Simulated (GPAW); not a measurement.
## TiB2: plasmons and their dispersion

What would EELS show for TiB2 at finite q?

Calculated with GPAW 26.7.0; DFT, PBE, plane-wave PAW (GPAW data sets), scalar-relativistic, RPA, finite momentum transfer.

## 1. The structure

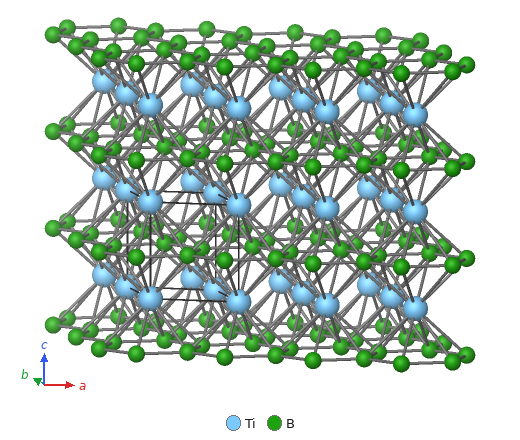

The cell as given, slightly off an axis (titanium blue, boron green). 3×2×2 cells are drawn. Some periodic images of atoms are drawn too.

## 2. Ground state

The self-consistent density comes first; it also tells whether there is a gap, which decides the occupations and the need for a Drude term.

This step: DFT, PBE, plane-wave PAW (GPAW data sets), scalar-relativistic, ground state (GPAW 26.7.0).

The input, gs.py:

```python
from ase import Atoms
from ase.dft.bandgap import bandgap
from gpaw import GPAW, PW, FermiDirac

atoms = Atoms(['Ti', 'B', 'B'],
              cell=[[3.029200000000, 0.000000000000, 0.000000000000],
                    [-1.514600000000, 2.623364153100, 0.000000000000],
                    [0.000000000000, 0.000000000000, 3.228400000000]],
              scaled_positions=[[0.000000000000, 0.000000000000, 0.000000000000],
                                [0.666666666700, 0.333333333300, 0.500000000000],
                                [0.333333333300, 0.666666666700, 0.500000000000]],
              pbc=[True, True, True])
atoms.calc = GPAW(mode=PW(500), xc='PBE', kpts={'size': (9, 9, 7), 'gamma': True},
                  occupations=FermiDirac(0.05), maxiter=150, txt='gs.txt')
print('energy (eV)', atoms.get_potential_energy())
print('Fermi level (eV)', atoms.calc.get_fermi_level())
print('valence electrons', atoms.calc.get_number_of_electrons())
print('gap (eV)', bandgap(atoms.calc, output=None)[0])
print('direct gap (eV)', bandgap(atoms.calc, direct=True, output=None)[0])
atoms.calc.write('gs.gpw')
```

Launch:

```
$ OMP_NUM_THREADS=1 python gs.py
```

Numbers of over 12 decimals in the logs are rounded to 6 here.

What it wrote:

```text
__  _  _
 | _ |_)|_||  |
 |__||  | ||/\| - 26.7.0

Versions:
  Python: 3.12.14
  ASE:    3.29.0
  Numpy:  2.5.5
  Scipy:  1.18.1
  Libxc:  7.0.0

Input parameters:
  mode=PW(ecut=500.0),
  kpts=MonkhorstPack(size=(9, 9, 7), gamma=True),
  maxiter=150,
  occupations=Occupations(name='fermi-dirac', width=0.05, fixmagmom=False),
  xc=XC(name='PBE')

Diagonalizing LCAO Hamiltonian
Converting LCAO to pw mode

         B  B

[...]
| band index |      eig [eV] | occ [0-2] |
|          0 |       -45.451 |     2.000 |
|          1 |       -21.818 |     2.000 |
|          2 |       -21.498 |     2.000 |
[...]
|         13 |        17.232 |     0.000 |
|         14 |        17.232 |     0.000 |

No gap
No difference between direct/indirect transitions

--- standard output ---
energy (eV) -23.203078
Fermi level (eV) 11.506087
valence electrons 18.0
gap (eV) 0.0
direct gap (eV) 0.0
[key lines of the parts left out:]
Converged in 9 steps
Free energy:     -23.204092
dipole moment: (-4.820274, -8.348960, -10.274510)  # |e|*Ang
```

Run time: 16 s. Hardware: 1 thread of Arm Neoverse N1, shared host; peak memory 0.14 GiB.

Numbers from this step:

```
energy       : -23.20 eV
Fermi energy : 11.51 eV
electrons    : 18
```

There are states at the Fermi level within the smearing, so the occupations stay smeared.

## 3. Bands for the response

The response needs many more empty bands than the density does.

This step: DFT, PBE, plane-wave PAW (GPAW data sets), scalar-relativistic, bands at fixed density (GPAW 26.7.0).

The input, nscf.py:

```python
from ase.dft.bandgap import bandgap
from gpaw import GPAW, FermiDirac

calc = GPAW('gs.gpw').fixed_density(kpts={'size': (18, 18, 13), 'gamma': True}, nbands=37, convergence={'bands': 31},
                                    occupations=FermiDirac(0.05), txt='nscf.txt')
print('gap (eV)', bandgap(calc, output=None)[0])
print('direct gap (eV)', bandgap(calc, direct=True, output=None)[0])
print('top band over the Fermi level (eV)', min(calc.get_eigenvalues(kpt=k)[30] for k in range(len(calc.get_ibz_k_points()))) - calc.get_fermi_level())
calc.write('full.gpw', mode='all')
```

Launch:

```
$ OMP_NUM_THREADS=1 python nscf.py
```

What it wrote:

```text
Diagonalizing LCAO Hamiltonian
Converting LCAO to pw mode
convergence criteria:
- Maximum integral of absolute [eigenst]ate change: 4e-08 eV^2 / valence electron
maximum number of iterations: 150

SCF iterations
|iter     |      energy | eigst |  dens |
|iter:   1||             | +2.93 |       |
|iter:   2||             | +1.03 |       |
|iter:   3||             | -0.16 |       |
[...]
|iter:   9||             | -6.39 |       |
|iter:  10||             | -7.12 |       |
|iter:  11||             | -7.79c|       |
SCF steps: 11
  __  _  _
 | _ |_)|_||  |
 |__||  | ||/\| - 26.7.0

Versions:
  Python: 3.12.14
  ASE:    3.29.0
  Numpy:  2.5.5
  Scipy:  1.18.1
  Libxc:  7.0.0

Input parameters:
  mode=PW(ecut=500.0),
  convergence={'bands': 31},
  gpts=array([16, 16, 18]),
  kpts=MonkhorstPack(size=(18, 18, 13), gamma=True),
  maxiter=150,
  nbands=37,
  occupations=Occupations(name='fermi-dirac', width=0.05, fixmagmom=False),
  parallel={},
  xc=XC(name='PBE')

--- standard output ---
gap (eV) 0.0
direct gap (eV) 0.0
top band over the Fermi level (eV) 34.039202
```

Elapsed: 2.9 min, on 1 thread; peak memory 0.28 GiB.

## 4. Loss at finite momentum

The inverse dielectric function at finite momentum is what electrons and inelastic X-rays measure.

This step: DFT, PBE, plane-wave PAW (GPAW data sets), scalar-relativistic, RPA, finite momentum transfer (GPAW 26.7.0).

The input, eels.py:

```python
import numpy as np
from gpaw.response.df import DielectricFunction

df = DielectricFunction('full.gpw', frequencies={'type': 'nonlinear', 'domega0': 0.03, 'omega2': 8},
                        ecut=50,
                        eta=0.15,
                        nbands=31,
                        txt='df.txt')
for i, q_c in enumerate([[0.0555555556, 0.0000000000, 0.0000000000], [0.1666666667, 0.0000000000, 0.0000000000], [0.2222222222, 0.0000000000, 0.0000000000], [0.2777777778, 0.0000000000, 0.0000000000], [0.3333333333, 0.0000000000, 0.0000000000], [0.4444444444, 0.0000000000, 0.0000000000]]):
    df.get_eels_spectrum(xc='RPA', q_c=np.array(q_c), filename=f'eels_{i}.csv')
```

Launch:

```
$ OMP_NUM_THREADS=1 python eels.py
```

What it wrote:

```text
Using integrator: PointIntegrator
NonLinearFrequencyDescriptor(from 0.000 to 96.040 eV, 537 points)
Nonperiodic BCs:  [False False False]
Using integrator: PointIntegrator
NonLinearFrequencyDescriptor(from 0.000 to 96.040 eV, 537 points)
Nonperiodic BCs:  [False False False]
Using integrator: PointIntegrator

Calculating chi0 body with:
    Ground state adapter containing:
    Number of spins: 1
    Number of kpoints: 4212
    Number of irreducible kpoints: 259
    Number of completely occupied states: 8
    Number of partially occupied states: 12

    Linear response parametrization:
    q_c: [0.0555555556, 0.0, 0.0]
    Number of frequency points: 537
    Planewave cutoff: 50.0
    Number of bands: 31
    Number of planewaves: 21
    Broadening (eta): 0.15

Integrating chi0 body.

Symmetries of q_c:
    Direct symmetries (Uq -> q): 4
    Indirect symmetries (TUq -> q): 0
In total 4 allowed symmetries.

1197 groups of equivalent kpoints. 71.581197% reduction.

Integral kind: spectral function
```

Elapsed: 5 min, on 1 thread; peak memory 0.24 GiB.

This step gave:

* centre of weight of the strongest loss peak in the window: 23.87 eV

The loss function −Im 1/ε(q,E) has structure finer than the step of the table below, so its rows give means over 5 eV, whole bins alone (the curve runs from 0 to 33.9 eV). Peaks (eV: height): q = 0.13 Å⁻¹ 23.7: 3.81; q = 0.40 Å⁻¹ 24.0: 3.45; q = 0.53 Å⁻¹ 24.3: 3.19; q = 0.67 Å⁻¹ 24.8: 2.79; q = 0.80 Å⁻¹ 25.3: 2.37.

The momentum lies along (0.87, 0.50, 0.00); shown as far as the bands summed reach, 34 eV; sum at mesh points, not converged in k. Table of loss function −Im 1/ε(q,E) by energy loss; means over each step:

```csv
energy loss (eV),q = 0.13 Å⁻¹,q = 0.40 Å⁻¹,q = 0.53 Å⁻¹,q = 0.67 Å⁻¹,q = 0.80 Å⁻¹,q = 1.06 Å⁻¹
5,0.115,0.106,0.0984,0.0903,0.0824,0.0670
10,0.164,0.188,0.204,0.217,0.228,0.236
15,0.292,0.300,0.306,0.311,0.317,0.331
20,1.24,1.09,0.984,0.877,0.786,0.629
25,2.55,2.48,2.38,2.21,2.00,1.52
30,0.581,0.659,0.725,0.849,0.962,1.11
```

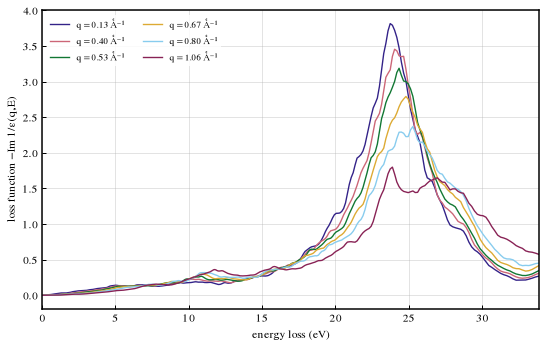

Loss function −Im 1/ε(q,E), plotted against energy loss.

## 5. Outcome

```json
{
 "centre of weight of the strongest loss peak in the window (loss at finite momentum, q = 0.13 per Å)": "23.9 eV"
}
```

What this shows: At q = 0.13 Å⁻¹ the loss function has distinct maxima near 23.8 eV. Loss at finite momentum: the centre of weight of the main loss peak, taken over the points above half height, moves from 23.9 eV at q = 0.13 Å⁻¹ to 25.3 eV at 0.80 Å⁻¹. Heights and fine structure depend on the k-mesh and the broadening typed. The window ends at 34 eV, and stronger loss can lie above it. 

[Machine, clock and banner lines and Python warnings are left out of the logs.]

[Logs are printed without paths, hosts, clocks, repeated set-up lines and the standing remarks that a program may print on its own settings, such as how far it seeks lower states.]

[Hosts, paths, dates, database ids (printed as entryN), source tags and the programs' standing remarks are cut or masked in the printed files.]
